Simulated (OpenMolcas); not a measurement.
## Multiconfigurational calculation for Pr³⁺

System: Pr³⁺, among 2 point charges of −0.5 e at 2.86 Å, linear (D∞h), whose field is part of the energies.
Method: state-averaged SS-CASPT2, IPEA shift 0.25, imaginary shift 0.1 hartree, closed shells 5s 5p correlated, active space 2 electrons in the shell 4f, basis ANO-RCC-VTZP, DKH2 scalar Hamiltonian, spin-orbit coupling by RASSI with atomic mean-field integrals (OpenMolcas).

## The input
```
&GATEWAY
Coord
1

Pr 0.0 0.0 0.0
Basis=ANO-RCC-VTZP
Group=XYZ
NoMove
AngMom=0.0 0.0 0.0
AMFI
XField
1 Angstrom 0
0.000000 0.000000 2.860000 -0.500000
&SEWARD
&RASSCF
FileOrb=start.orb
Symmetry=1
Spin=3
nActEl=2 0 0
Inactive=15 12
Ras2=0 7
CIRoot=21 21 1
SDav=21
CIMx=300
Iter=120 100
PrWF=0.3
OrbListing=Nothing
MaxOrb=0
>>> COPY $Project.JobIph JOB001
&RASSCF
FileOrb=start.orb
Symmetry=1
Spin=1
nActEl=2 0 0
Inactive=15 12
Ras2=0 7
CIRoot=28 28 1
SDav=28
CIMx=300
Iter=120 100
PrWF=0.3
OrbListing=Nothing
MaxOrb=0
CIOnly
>>> COPY $Project.JobIph JOB002
&RASSI
NrOfJobIphs=2 21 27
1 2 3 4 5 6 7 8 9 10 11 12 13 14 15 16 17 18 19 20 21
1 2 3 4 5 6 7 8 9 10 11 12 13 14 15 16 17 18 19 20 21 22 23 24 25 26 27
IphNames
JOB001
JOB002
EJob
SpinOrbit
DIPRint=1.0
SOCoupling=1000.0
Subsets=2
Property=9
'ANGMOM' 1 'ANGMOM' 2 'ANGMOM' 3 'MLTPL  1' 1 'MLTPL  1' 2 'MLTPL  1' 3
'AMFI' 1 'AMFI' 2 'AMFI' 3
SOProperty=3
'ANGMOM' 1 'ANGMOM' 2 'ANGMOM' 3
>>> COPY JOB001 $Project.JobIph
&CASPT2
Multistate=21 1 2 3 4 5 6 7 8 9 10 11 12 13 14 15 16 17 18 19 20 21
NoMult
Frozen=14 9
IPEA=0.25
Imaginary=0.1
MaxIter=60
WThr=0.0 0.3 0.05
PrWF=0.5
NoMix
>>> COPY JOB002 $Project.JobIph
&CASPT2
Multistate=27 1 2 3 4 5 6 7 8 9 10 11 12 13 14 15 16 17 18 19 20 21 22
23 24 25 26 27
NoMult
Frozen=14 9
IPEA=0.25
Imaginary=0.1
MaxIter=60
WThr=0.0 0.3 0.05
PrWF=0.5
NoMix
```

The file start.orb holds starting orbitals from an earlier step. A driver script formed the levels outside the program, from RASSI's spin-orbit matrix and the CASPT2 energies (for multi-state variants, the effective Hamiltonian), averaged over the components of each term or state. The log and the time are those of the CASPT2 step.

Command:
```bash
OMP_NUM_THREADS=1 MOLCAS_MEM=2252 MOLCAS_PROJECT=a pymolcas a.inp > a.log  # once for each step of the input, in one work folder
```

## The program's output (extracts)
```
--- CASPT2 ---
Orbital specifications:
      -----------------------

      Symmetry species                           1   2
                                                ag  au
      Frozen orbitals                           14   9
      Inactive orbitals                          1   3
      Active orbitals                            0   7
      Secondary orbitals                        36  34
      Deleted orbitals                           0   0
      Number of basis functions                 51  53
Type of calculation                        SS-CASPT2
      Fock operator                              state-specific
      IPEA shift                                 0.25
      Real shift                                 0.00
      Imaginary shift                            0.10
      The input orbitals will be transformed to quasi-canonical
Reference energy:       -9229.0426888037
      E2 (Non-variational):      -0.2494432786
      Shift correction:          -0.0002009530
      E2 (Variational):          -0.2496442316
      Total energy:           -9229.2923330353
      Residual norm:              0.0000002582
      Reference weight:           0.93943
      Contributions to the CASPT2 correlation energy
      Active & Virtual Only:         -0.0049043820
      One Inactive Excited:          -0.0691040362
      Two Inactive Excited:          -0.1754348604
Reference energy:       -9229.0426888037
      E2 (Non-variational):      -0.2494432600
      Shift correction:          -0.0002009527
      E2 (Variational):          -0.2496442127
      Total energy:           -9229.2923330164
      Residual norm:              0.0000002582
      Reference weight:           0.93943
      Contributions to the CASPT2 correlation energy
      Active & Virtual Only:         -0.0049043820
      One Inactive Excited:          -0.0691040177
      Two Inactive Excited:          -0.1754348603
::    CASPT2 Root  1     Total energy:  -9229.29233304
::    CASPT2 Root  2     Total energy:  -9229.29233302
::    CASPT2 Root  3     Total energy:  -9229.29113777
::    CASPT2 Root  4     Total energy:  -9229.29113777
::    CASPT2 Root  5     Total energy:  -9229.29038210
::    CASPT2 Root  6     Total energy:  -9229.29038212
::    CASPT2 Root  7     Total energy:  -9229.29024386
::    CASPT2 Root  8     Total energy:  -9229.29024305
::    CASPT2 Root  9     Total energy:  -9229.29018357
::    CASPT2 Root 10     Total energy:  -9229.29018357
::    CASPT2 Root 11     Total energy:  -9229.28978855
::    CASPT2 Root 12     Total energy:  -9229.27048126
::    CASPT2 Root 13     Total energy:  -9229.27094326
::    CASPT2 Root 14     Total energy:  -9229.27094326
::    CASPT2 Root 15     Total energy:  -9229.27027434
::    CASPT2 Root 16     Total energy:  -9229.27026911
::    CASPT2 Root 17     Total energy:  -9229.26986604
::    CASPT2 Root 18     Total energy:  -9229.26986605
::    CASPT2 Root 19     Total energy:  -9229.18745700
::    CASPT2 Root 20     Total energy:  -9229.18508541
::    CASPT2 Root 21     Total energy:  -9229.18508540
--- CASPT2 ---
Orbital specifications:
      -----------------------

      Symmetry species                           1   2
                                                ag  au
      Frozen orbitals                           14   9
      Inactive orbitals                          1   3
      Active orbitals                            0   7
      Secondary orbitals                        36  34
      Deleted orbitals                           0   0
      Number of basis functions                 51  53
Type of calculation                        SS-CASPT2
      Fock operator                              state-specific
      IPEA shift                                 0.25
      Real shift                                 0.00
      Imaginary shift                            0.10
      The input orbitals will be transformed to quasi-canonical
Reference energy:       -9229.0106714485
      E2 (Non-variational):      -0.2537221246
      Shift correction:          -0.0009332515
      E2 (Variational):          -0.2546553761
      Total energy:           -9229.2653268246
      Residual norm:              0.0000003383
      Reference weight:           0.93459
      Contributions to the CASPT2 correlation energy
      Active & Virtual Only:         -0.0092350518
      One Inactive Excited:          -0.0689335579
      Two Inactive Excited:          -0.1755535149
Reference energy:       -9229.0106714485
      E2 (Non-variational):      -0.2538205002
      Shift correction:          -0.0009841809
      E2 (Variational):          -0.2548046811
      Total energy:           -9229.2654761296
      Residual norm:              0.0000003248
      Reference weight:           0.93380
      Contributions to the CASPT2 correlation energy
      Active & Virtual Only:         -0.0093329710
      One Inactive Excited:          -0.0689340148
      Two Inactive Excited:          -0.1755535144
::    CASPT2 Root  1     Total energy:  -9229.26532682
::    CASPT2 Root  2     Total energy:  -9229.26547613
::    CASPT2 Root  3     Total energy:  -9229.26091690
::    CASPT2 Root  4     Total energy:  -9229.26091691
::    CASPT2 Root  5     Total energy:  -9229.26110468
::    CASPT2 Root  6     Total energy:  -9229.26110472
::    CASPT2 Root  7     Total energy:  -9229.26382774
::    CASPT2 Root  8     Total energy:  -9229.26399932
::    CASPT2 Root  9     Total energy:  -9229.26250618
::    CASPT2 Root 10     Total energy:  -9229.21369772
::    CASPT2 Root 11     Total energy:  -9229.21351447
::    CASPT2 Root 12     Total energy:  -9229.21351448
::    CASPT2 Root 13     Total energy:  -9229.21198585
::    CASPT2 Root 14     Total energy:  -9229.21198633
::    CASPT2 Root 15     Total energy:  -9229.18568645
::    CASPT2 Root 16     Total energy:  -9229.18568645
::    CASPT2 Root 17     Total energy:  -9229.18783836
::    CASPT2 Root 18     Total energy:  -9229.18783859
::    CASPT2 Root 19     Total energy:  -9229.18745484
::    CASPT2 Root 20     Total energy:  -9229.18745480
::    CASPT2 Root 21     Total energy:  -9229.18648241
::    CASPT2 Root 22     Total energy:  -9229.18648240
::    CASPT2 Root 23     Total energy:  -9229.18456910
::    CASPT2 Root 24     Total energy:  -9229.18457055
::    CASPT2 Root 25     Total energy:  -9229.18205635
::    CASPT2 Root 26     Total energy:  -9229.18205762
::    CASPT2 Root 27     Total energy:  -9229.18282690
```

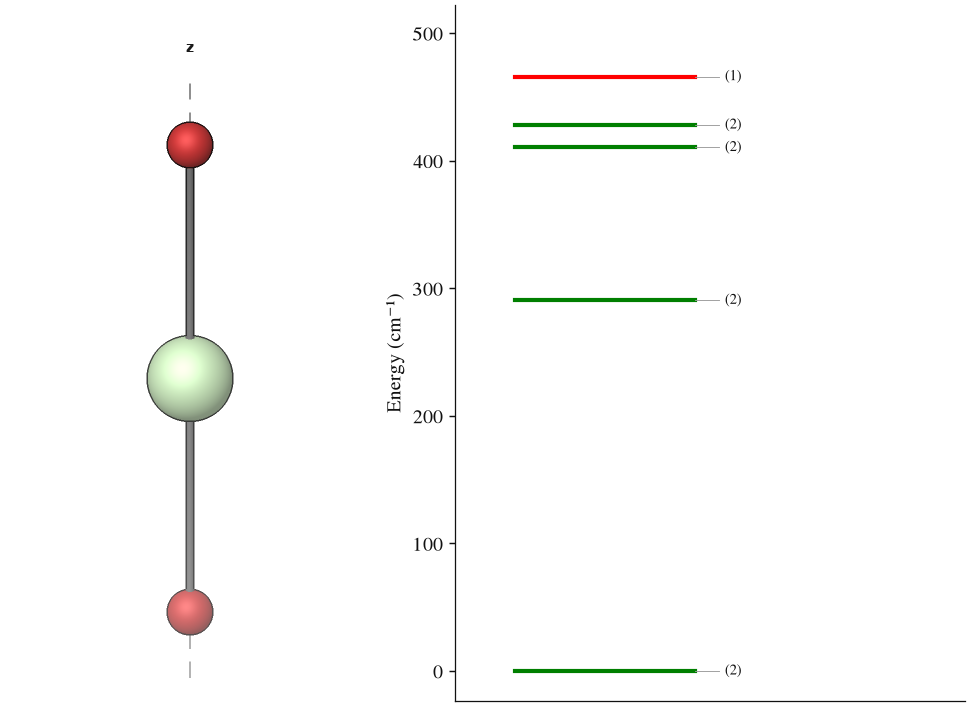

*Pr³⁺ (4f²) among 2 point charges of −0.5 e at 2.86 Å, arranged as: linear (D∞h), with its levels. Labels give the representation in O, Td, D4 or D3 as the site allows (double group for half-integer spin) where it could be assigned and, in brackets, the degeneracy; spin-free states, where drawn, share the zero of the spin-orbit levels.*

The ground level is doubly degenerate, 97 % from states of spin multiplicity 3 (of the 28 states of multiplicity 1, 27 enter the spin-orbit step), effective J = 4.00, with |mJ| = 4 the largest share (100 %). Its principal g values are 0.00, 0.00 and 6.38, easy-axis. The next level lies at 291 cm⁻¹. The lowest J multiplet spreads over 466 cm⁻¹.

## Key numbers

- outcome: converged
- energy of the lowest spin-free term: −9229.29233 hartree
- energy of the lowest spin-orbit level: −9229.30449 hartree
- CASPT2 correlation energy: −0.2496 hartree
- largest spread among components of a term: 37.7 cm⁻¹
- lowest reference weight: 0.924
- hardware: 1 CPU thread, shared host
- wall time: 26 s

## Notes

Caveats: point charges have no covalency.
